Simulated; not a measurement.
**F on WC (101)**

Aim: for WC, compare the adsorption sites of F.

Program: an electronic-structure code. Level of theory: DFT PBEsol, scalar-relativistic, plane waves, PAW. These are calculated values, not measurements.

3 further runs of the same task are left out: 3 set aside as unsound or not needed. Runs told in other sessions of the task aren't counted.

### 1 The structure to begin with

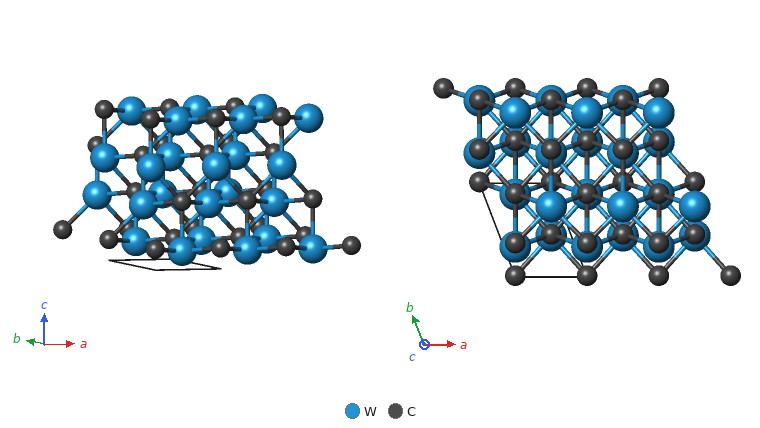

Start, viewed from the side (left, normal up) and from above (right); tungsten blue, carbon dark grey; 3×2 surface cells, with atoms on the cell's edges repeated; the outline under the slab is one cell, and the vacuum is left out.

Coordinates:

```xyz
8
Lattice="2.8984 0.0000 0.0000 -1.4492 3.7810 0.0000 0.0000 0.0000 22.9444" Properties=species:S:1:pos:R:3 pbc="T T T"
W     1.4492    1.6664    8.5000
C     0.0000    0.0536    8.8129
W     0.0000    3.3328   10.3772
C     1.4492    1.7200   10.6900
W    -0.0008    1.2173   12.2682
C    -0.0012    3.3690   12.5552
W     1.4482    2.8468   14.1096
C    -0.0006    1.3679   14.3896
```

Planes are indexed in the bulk's conventional cell (P-6m2 (No. 187)), a = 2.898 Å, b = 2.898 Å, c = 2.828 Å, α = 90.00°, β = 90.00°, γ = 120.00°.

This (101) slab, 5.9 Å thick as cut, with 17 Å of vacuum; its outer planes are C (top) and W (bottom), was relaxed beforehand with its lower half held: -42009.0088 eV, work function 4.55 eV (top face), 4.24 eV (bottom face), dipole along +c -0.019 e·Å per cell.

### 2 Start: F, top (C)

The input, input.yaml:

```yaml
crystal:
  lattice:
    - [2.898413667, 0.0, 0.0]
    - [-1.4492068335, 3.78100389, 0.0]
    - [0.0, 0.0, 24.9443726624]
  atoms:
    - { symbol: W, position: [0.7203625337, 0.4407250673, 0.3407582189] }
    - { symbol: C, position: [0.0070896226, 0.0141792452, 0.3533005956] }
    - { symbol: W, position: [0.4407250673, 0.8814501347, 0.4160124793] }
    - { symbol: C, position: [0.7274521563, 0.4549043126, 0.428554856] }
    - { symbol: W, position: [0.1607059435, 0.3219466716, 0.4918222017] }
    - { symbol: C, position: [0.4450950931, 0.8910281244, 0.503327095] }
    - { symbol: W, position: [0.8761111186, 0.7529317904, 0.5656420037] }
    - { symbol: C, position: [0.1807008632, 0.3617820852, 0.576867677] }
    - { symbol: F, position: [0.1807008632, 0.3617820852, 0.630587208] }
basis:
  ecutwfc: 420
kpoints:
  mp_grid: { grid: [11, 8, 1] }
hamiltonian:
  xc: pbesol
scf:
  occupations: { method: gaussian, width: 0.1 }
output:
  forces: true
  eigenvalues: true
  write_density: true
  write_potential: true
  elf: true
  volumetric_format: npy
relax:
  adjacent_minimum: "off"
  f_tol: 0.03
  max_steps: 70
  constraints: [{ sites: [0, 1, 2, 3] }]
efield:
  axis: 3
  dipole_correction: true
  ramp_width: 0.04
```

Started as:

```sh
> dft run input.yaml --threads 2 --pin off --max-ram 5120MiB --backend cpu --events-out ev --progress --plain --runs-dir out
```

Log:

```text
Warning: RAYON_NUM_THREADS=2 ignored (pool sized by the plan → 2); use --threads N
Engine: dft, x86_64-unknown-linux-gnu
Pseudopotentials: kind: paw
Pseudopotential: W, paw, valence charge 14, recommended cutoff 420 eV (normal), W.paw
Pseudopotential: C, paw, valence charge 4, recommended cutoff 420 eV (normal), C.paw
Pseudopotential: F, paw, valence charge 7, recommended cutoff 420 eV (normal), F.paw
Functional definition: PBEsol
  exchange = pbesol_x
  correlation = pbesol_c
Crystal: 9 atoms, lattice volume = 273.363 Å³
Basis set: ecut = 420 eV, 5343 PW (Γ), exchange–correlation on 40×60×360 points (8 copies of the dense FFT grid, shifted against one another)
Bands: 49, of which v1, the nominal top of the filled ones, is band 40 counted from 1 (39 counted from 0)
Symmetry: 1 space group operations
Space group: P1 (ITA 1), of the structure as read, at distance tolerance 6.5e-5 Å
k-points: 45 of 88 (time reversal used)
Non-local potential: W, projectors of the file, l = 0: 3, l = 1: 2, l = 2: 2, l = 3: 1
Non-local potential: C, projectors of the file, l = 0: 2, l = 1: 2, l = 2: 1
Non-local potential: F, projectors of the file, l = 0: 2, l = 1: 2, l = 2: 1
PAW form: soft (Blöchl's): semilocal exchange-correlation on the pseudo side does not see the compensation charge
PAW frozen core: W, regenerated for the run's functional, and the local potential with it (the file was generated under x = pbe(κ = 0.804, μ = 0.2195149727645171), c = pbe(β = 0.06672455060314922))
PAW frozen core: C, regenerated for the run's functional, and the local potential with it (the file was generated under x = pbe(κ = 0.804, μ = 0.2195149727645171), c = pbe(β = 0.06672455060314922))
PAW frozen core: F, regenerated for the run's functional, and the local potential with it (the file was generated under x = pbe(κ = 0.804, μ = 0.2195149727645171), c = pbe(β = 0.06672455060314922))
PAW one-centre angular grid: W, 590 points (default); XC on 64 Gauss nodes
PAW one-centre angular grid: C, 110 points (default); XC on 64 Gauss nodes
PAW one-centre angular grid: F, 110 points (default); XC on 64 Gauss nodes
Initial density: superposition of atomic densities (neutral atoms: chi_scale 0, normalization atom), corrected by the library's trained network
Initial wavefunctions: pseudopotential atomic-orbital guess
Functional: x = pbesol(κ = 0.804, μ = 0.12345679012345678), c = pbesol(β = 0.046)
SCF iter   1: F=—  HF=-42807.811050 eV  |F-HF|=—  |Δ(HF+E_count)|=         —  Δρ=1.15e-2  dr2=1.53e0  ethr=1.77e-3  p=0.013 e·Å  D=8.62e-3 V/Å  ΔV_dip=-0.22 eV  dr2_dipole=3.57e-1  V_vac-E_F(+/−)=4.03/4.24 eV  ⟨swp⟩=8.6  Hψ=11468  notcnv=0
efield: sawtooth ramp at fractional position 0.9657 (placed from the atoms, in the widest stretch of the axis that holds none; the zero of the levels goes with the place), width 0.0400; the density the first Hamiltonian is built on has a dipole p = 0.013 e·Å; the dipole correction subtracts the counter field D = 8.62e-3 V/Å, which shifts the + side's vacuum level by -0.22 eV against the − side's; the planar-averaged density in the ramp window peaks in size at 1.1e-5 e/Å³
preconditioner: auto → LDOS  [metal: Δε(μ)=0.018 eV  Ē_g=7.996 eV  σ=0.100 eV  W_gap=0.10  n_scr=38 (ndim 8)  ℏωp=15.1 eV  f_vac=0.600  D(μ)=5.24/eV (n_scr^D=28)  β→1.0]
SCF iter   2: F=—  HF=-42807.743035 eV  |F-HF|=—  |Δ(HF+E_count)|=   6.80e-2  Δρ=4.57e-3  dr2=7.03e-2  ethr=1.77e-3  p=0.002 e·Å  D=1.51e-3 V/Å  ΔV_dip=-0.04 eV  dr2_dipole=3.59e-3  V_vac-E_F(+/−)=4.19/4.22 eV  ⟨swp⟩=2.2  Hψ=3149  notcnv=0  defer=169
SCF iter   3: F=—  HF=-42807.736046 eV  |F-HF|=—  |Δ(HF+E_count)|=   6.99e-3  Δρ=1.77e-3  dr2=2.56e-2  ethr=8.90e-5  p=0.005 e·Å  D=3.44e-3 V/Å  ΔV_dip=-0.09 eV  dr2_dipole=2.61e-3  V_vac-E_F(+/−)=4.18/4.27 eV  ⟨swp⟩=2.1  Hψ=3346  notcnv=0  defer=172
SCF iter   4: F=—  HF=-42807.733833 eV  |F-HF|=—  |Δ(HF+E_count)|=   2.21e-3  Δρ=5.20e-4  dr2=3.60e-3  ethr=3.24e-5  p=0.007 e·Å  D=4.34e-3 V/Å  ΔV_dip=-0.11 eV  dr2_dipole=9.01e-4  V_vac-E_F(+/−)=4.17/4.28 eV  ⟨swp⟩=2.0  Hψ=2955  notcnv=0  defer=172
SCF iter   5: F=—  HF=-42807.733723 eV  |F-HF|=—  |Δ(HF+E_count)|=   1.10e-4  Δρ=1.40e-4  dr2=2.72e-4  ethr=4.56e-6  p=0.007 e·Å  D=4.31e-3 V/Å  ΔV_dip=-0.11 eV  dr2_dipole=4.96e-5  V_vac-E_F(+/−)=4.17/4.28 eV  ⟨swp⟩=2.1  Hψ=3025  notcnv=0  defer=170
SCF iter   6: F=-42807.733715 eV  HF=-42807.733725 eV  |F-HF|=9.78e-6  |Δ(HF+E_count)|=   2.17e-6  Δρ=4.69e-5  dr2=1.40e-5  ethr=2.85e-8  p=0.007 e·Å  D=4.39e-3 V/Å  ΔV_dip=-0.11 eV  dr2_dipole=2.95e-6  V_vac-E_F(+/−)=4.17/4.28 eV  ⟨swp⟩=23.9  Hψ=26970  notcnv=0
SCF 1 converged in 6 iterations: F = -42807.733715 eV  dr2 = 1.40e-5
relax step   1: F+E_penalty+E_count = -42807.73371502 eV  Δ(F+E_penalty+E_count) = +0.000e0 eV  max|allowed force component| = 4.298e0 eV/Å  Δτ_max = 0.0000 Å  (6 SCF iters, dr2 threshold 2.25e-5 eV, accepted)
[... from here on, the SCF cycles and remarks between the steps are left out ...]
relax step   2: F+E_penalty+E_count = -42808.06162795 eV  Δ(F+E_penalty+E_count) = -3.279e-1 eV  max|allowed force component| = 1.448e0 eV/Å  Δτ_max = 0.1912 Å  (6 SCF iters, dr2 threshold 1.00e-4 eV, accepted)
relax step   3: F+E_penalty+E_count = -42808.24515163 eV  Δ(F+E_penalty+E_count) = -1.835e-1 eV  max|allowed force component| = 6.469e-1 eV/Å  Δτ_max = 0.1945 Å  (6 SCF iters, dr2 threshold 1.00e-4 eV, accepted)
relax step   4: F+E_penalty+E_count = -42808.39685703 eV  Δ(F+E_penalty+E_count) = -1.517e-1 eV  max|allowed force component| = 6.791e-1 eV/Å  Δτ_max = 0.1974 Å  (5 SCF iters, dr2 threshold 4.75e-5 eV, accepted)
relax step   5: F+E_penalty+E_count = -42808.57767672 eV  Δ(F+E_penalty+E_count) = -1.808e-1 eV  max|allowed force component| = 7.629e-1 eV/Å  Δτ_max = 0.1951 Å  (5 SCF iters, dr2 threshold 9.20e-5 eV, accepted)
relax step   6: F+E_penalty+E_count = -42808.76567597 eV  Δ(F+E_penalty+E_count) = -1.880e-1 eV  max|allowed force component| = 5.922e-1 eV/Å  Δτ_max = 0.1950 Å  (5 SCF iters, dr2 threshold 1.00e-4 eV, accepted)
relax step   7: F+E_penalty+E_count = -42808.86474439 eV  Δ(F+E_penalty+E_count) = -9.907e-2 eV  max|allowed force component| = 4.655e-1 eV/Å  Δτ_max = 0.1950 Å  (5 SCF iters, dr2 threshold 1.00e-4 eV, accepted)
relax step   8: F+E_penalty+E_count = -42808.91038812 eV  Δ(F+E_penalty+E_count) = -4.564e-2 eV  max|allowed force component| = 4.134e-1 eV/Å  Δτ_max = 0.1027 Å  (6 SCF iters, dr2 threshold 1.00e-4 eV, accepted)
relax step   9: F+E_penalty+E_count = -42809.05100001 eV  Δ(F+E_penalty+E_count) = -1.406e-1 eV  max|allowed force component| = 1.218e0 eV/Å  Δτ_max = 0.1960 Å  (6 SCF iters, dr2 threshold 1.00e-4 eV, accepted)
relax step  10: F+E_penalty+E_count = -42809.35449487 eV  Δ(F+E_penalty+E_count) = -3.035e-1 eV  max|allowed force component| = 1.219e0 eV/Å  Δτ_max = 0.1949 Å  (6 SCF iters, dr2 threshold 1.00e-4 eV, accepted)
relax step  11: F+E_penalty+E_count = -42809.65938872 eV  Δ(F+E_penalty+E_count) = -3.049e-1 eV  max|allowed force component| = 1.135e0 eV/Å  Δτ_max = 0.1948 Å  (5 SCF iters, dr2 threshold 1.00e-4 eV, accepted)
relax step  12: F+E_penalty+E_count = -42809.90284198 eV  Δ(F+E_penalty+E_count) = -2.435e-1 eV  max|allowed force component| = 1.003e0 eV/Å  Δτ_max = 0.1908 Å  (5 SCF iters, dr2 threshold 1.00e-4 eV, accepted)
relax step  13: F+E_penalty+E_count = -42810.05757108 eV  Δ(F+E_penalty+E_count) = -1.547e-1 eV  max|allowed force component| = 7.555e-1 eV/Å  Δτ_max = 0.1945 Å  (5 SCF iters, dr2 threshold 1.00e-4 eV, accepted)
relax step  14: F+E_penalty+E_count = -42810.13378807 eV  Δ(F+E_penalty+E_count) = -7.622e-2 eV  max|allowed force component| = 1.818e-1 eV/Å  Δτ_max = 0.2000 Å  (6 SCF iters, dr2 threshold 1.00e-4 eV, accepted)
relax step  15: F+E_penalty+E_count = -42810.13803413 eV  Δ(F+E_penalty+E_count) = -4.246e-3 eV  max|allowed force component| = 2.207e-1 eV/Å  Δτ_max = 0.1411 Å  (7 SCF iters, dr2 threshold 2.07e-6 eV, accepted)
relax step  16: F+E_penalty+E_count = -42810.14414042 eV  Δ(F+E_penalty+E_count) = -6.106e-3 eV  max|allowed force component| = 2.874e-2 eV/Å  Δτ_max = 0.0360 Å  (6 SCF iters, dr2 threshold 3.04e-6 eV, accepted)
relax step  17: F+E_penalty+E_count = -42810.14414056 eV  Δ(F+E_penalty+E_count) = -1.437e-7 eV  max|allowed force component| = 2.879e-2 eV/Å  Δτ_max = 0.0000 Å  (2 SCF iters, accepted)
WARN: The output density's exchange-correlation potential varies sharply where the density is thin. Do not read a vacuum level from v_tot or v_xc, or from such a field of the output density. On a cell that repeats whose density bears no net charge and no dipole along the vacuum's axis use v_es (v_loc + v_h of the components); under efield.dipole_correction with no amplitude use v_es + v_field, which holds any external_charges[].barrier, or the levels of the report's work_function block, which leave it out; under a non-zero efield.amplitude the vacuum is tilted and has no level; on a cell that repeats and bears such a dipole with no correction it is tilted too, and efield.dipole_correction with no amplitude gives each side of its ramp a level where efield: is served; in a cell that repeats whose density bears a net charge (total_charge, or a fill off its count) it is curved and has none; of a slab under crystal.periodic whose density bears no net charge use v_es, which has a level on each side, short of where the two are joined; of another it falls or rises all the way out and has none; of a slab beside external_charges read slab_vacuum_level instead, which it has where they leave it neutral. The grid or the basis barely resolves most such structure, and the values can differ between equally converged runs; as a rule a tighter scf.convergence.dr2_threshold does not remove it. Where the density itself ripples (under the LDA too) a higher basis.ecutwfc lessens it. The files hold the spikes' plane waves up to the density's cutoff. Files: v_tot_of_output_density and the like, and their columns of v_z.tsv (output.write_potential); v_xc_of_output_density and the like, and their columns of v_comp_z.tsv (output.write_potential_components). Measured: with its Gaussian average of σ = 0.25 Å subtracted twice, the exchange-correlation potential is over 0.1 eV at 81 of the grid points where the equally averaged density (valence and model cores) is under 1e-3 e/Å³, and 0.354 eV at the most among them, at an averaged density of 9.7e-4 e/Å³. The input density's (outcome.potential() and, of a run that writes arrays, v_tot and v_xc) is over 0.1 eV, so measured, at 112 points of its own thin density, 0.353 eV at the most. See output.write_potential in the manual, Limitations
SCF converged after 2 iterations
Free energy (F): -42810.144141 eV
Harris-Foulkes:  -42810.144141 eV  (|F-HF|=2.66e-8)
Internal energy: -42810.117513 eV  (E = F + TS)
E sigma→0 (E₀):  -42810.130827 eV
Entropy (-TS):   -0.026628 eV (-2.959 meV/atom)
Fermi energy:    2.444689 eV
Dipole field:    D = -0.131083 V/Å  (p = -0.198027 e·Å, saw-weighted, corrected)
Work function:   Φ+ = 7.5401 eV   Φ− = 4.2703 eV
Levels:          The Fermi level and band energies are counted from a zero that moves with the ramp; work functions are not
--- Per-component energies (eV) ---
  E_band       = -1584.919903
  E_kinetic    = 2355.052638
  E_local      = -96590.549878  (includes V_loc(G=0)·N_el)
  E_nonlocal   = 189.681477
  E_hartree    = 47175.525339
  E_xc         = -1327.436266
  E_vxc        = -1289.336705  (∫ρ·V_xc dr)
  E_paw        = -34316.086338  (= ΣΔE_a)
  E_vpaw       = -597.754316  (= ΣTr[D̂ρ^β])
  E_aug_tail   = 0.001809  (compensation charges beyond the density's cutoff)
  E_efield     = 0.012979  (sawtooth field / dipole correction)
  E_vefield    = -3.026667  (∫n·V_field dr)
  E_ewald      = 39702.666714
  E_core_change = 1.014013  (= ΣΔE_core)
  E_smearing   = -0.026628  (= −TS)
  E_closure    = -0.000000  (closes the sum)
  Σ components = -42810.144141   (vs F -42810.144141, Δ=0.00e0)
--- Forces (eV/Å), atoms counted from 1 ---
  atom   1  W     -0.00291077    -0.24097873     1.73883456
  atom   2  C     -0.00043354     0.07470092    -0.34598637
  atom   3  W      0.00756842    -0.00717009    -0.35770987
  atom   4  C     -0.00265871     0.17298509    -1.03466541
  atom   5  W      0.00263711    -0.00309277     0.02879016
  atom   6  C     -0.00202737    -0.01163271    -0.00996881
  atom   7  W     -0.00342287     0.02823200    -0.02232684
  atom   8  C      0.00097977    -0.01228972    -0.00728258
  atom   9  F      0.00027339    -0.00064615     0.01030824
  max |Σ_I F_I| component: 1.08e-4 eV/Å
--- Band table (eV; the first three rows and the last of 45) ---
  k-point 0: bands = ["-71.8983", "-71.7295", "-71.3795", "-71.2514", "-36.4795", "-36.2467", "-36.0622", "-36.0247", "-35.8718", "-35.8106", "-35.7583", "-35.5484", "-35.5242", "-35.4213", "-35.3927", "-35.3127", "-20.5592", "-11.4964", "-9.9771", "-8.7131", "-8.3590", "-3.9949", "-3.4487", "-3.1651", "-2.4093", "-2.2543", "-1.6413", "-1.6045", "-1.3615", "-1.3326", "-1.1210", "-0.9351", "-0.6017", "-0.4748", "-0.1088", "0.2991", "1.0234", "1.8489", "2.2558", "3.3688", "3.8893", "3.9063", "4.1266", "4.5560", "5.1830", "5.7941", "6.1799", "6.5435", "6.8347"]
[... 3 lines left out ...]
--- Relaxed structure (17 steps of the walk, 17 accepted, 0 SCFs on fresh bases) ---
  F+E_penalty+E_count = -42810.14414056 eV   max|allowed force component| = 2.879e-2 eV/Å
  atoms:
    - { symbol: W, position: [0.7203625337, 0.4407250673, 0.3407582189000001] }
    - { symbol: C, position: [0.0070896226, 0.0141792452, 0.35330059560000004] }
    - { symbol: W, position: [0.4407250673, 0.8814501347, 0.4160124793000001] }
    - { symbol: C, position: [0.7274521563, 0.4549043126, 0.42855485600000004] }
    - { symbol: W, position: [0.1597749959384637, 0.3193725393010979, 0.49103910732240247] }
    - { symbol: C, position: [0.4444413691515189, 0.8888475297525182, 0.5044591207204714] }
    - { symbol: W, position: [0.8784272300831304, 0.7564795598537706, 0.5719518590034924] }
    - { symbol: C, position: [0.17953686083220627, 0.3583900205476147, 0.5728261538305772] }
    - { symbol: F, position: [-0.09856889904379057, -0.197026120586844, 0.6459043858130393] }
```

It took 9.4 min on 2 threads of Intel Xeon Platinum 8259CL at 2.50GHz (Skylake/Cascade Lake), shared host; peak memory 0.97 GiB.

Relaxation path:

```
step  E - E(step 1) (eV/cell)  largest force component (eV/Å)
   1                   0.0000                          4.2977
   2                  -0.3279                          1.4485
   3                  -0.5114                          0.6469
   4                  -0.6631                          0.6791
   5                  -0.8440                          0.7629
   6                  -1.0320                          0.5922
   7                  -1.1310                          0.4655
   8                  -1.1767                          0.4134
   9                  -1.3173                          1.2183
  10                  -1.6208                          1.2185
  11                  -1.9257                          1.1349
  12                  -2.1691                          1.0034
  13                  -2.3239                          0.7555
  14                  -2.4001                          0.1818
  15                  -2.4043                          0.2207
  16                  -2.4104                          0.0287
  17                  -2.4104                          0.0288
```

Step 1 is the start.

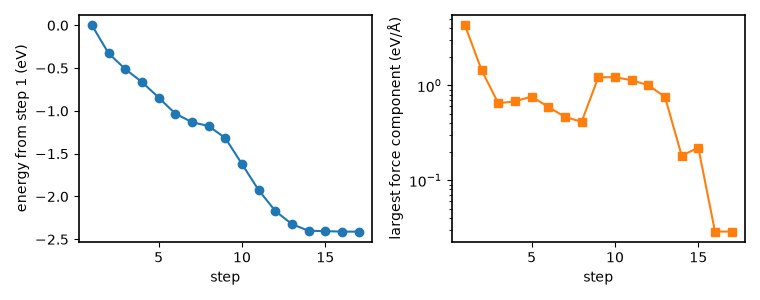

Energy and largest force along the relaxation.

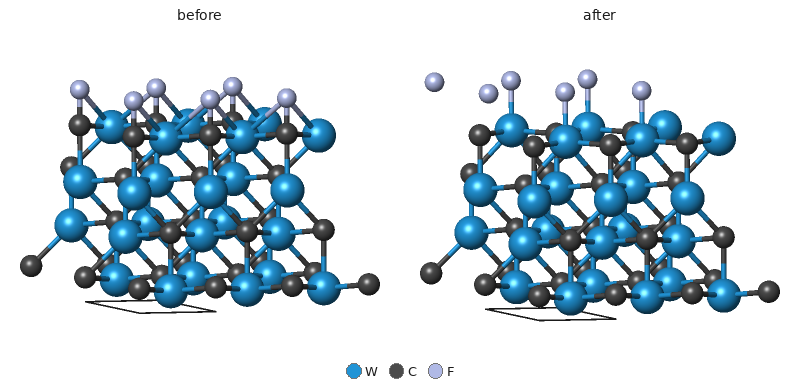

The structure before (left) and after (right) the relaxation, drawn at the same scale.

A dipole layer in the vacuum cancels the field that periodic copies would set up if the slab's two faces differ.

Atoms 1, 2, 3, 4, counted from 1, stay fixed.

Read from this run: work function 7.54 eV (top face), 4.27 eV (bottom face); dipole along +c -0.198 e·Å per cell.

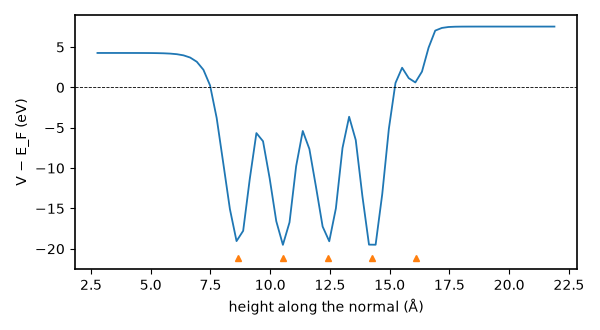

Plane-averaged electrostatic potential energy of an electron across the slab, counted from the Fermi level; triangles mark the atomic planes. The flat parts are the vacuum levels.

The maps below are laid out on this run's own conventional cell (a, b, c = 7.562, 2.898, 24.944 Å).

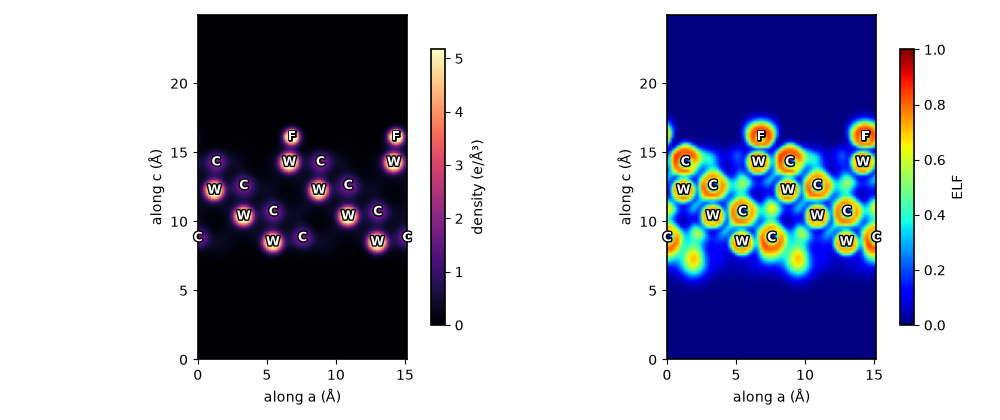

Density (left) and ELF (right) in a lattice plane of the grid's cell (edges 7.56 and 24.94 Å, at 0.000 of the third edge), which holds W and C and F. Only atoms in the plane are labelled; the density scale stops at 5.17 e/Å³. Both are smooth fields of the valence electrons: close to the nuclei they are not physical.

Maxima of ELF outside the ion cores: 0.85 on the C–W line, 0.8 Å from C; 0.85 beside C, off the lines to its neighbours, 0.8 Å from C; 0.84 beside F, off the lines to its neighbours, 0.6 Å from F.

(Part 1 of 3 ends here.)
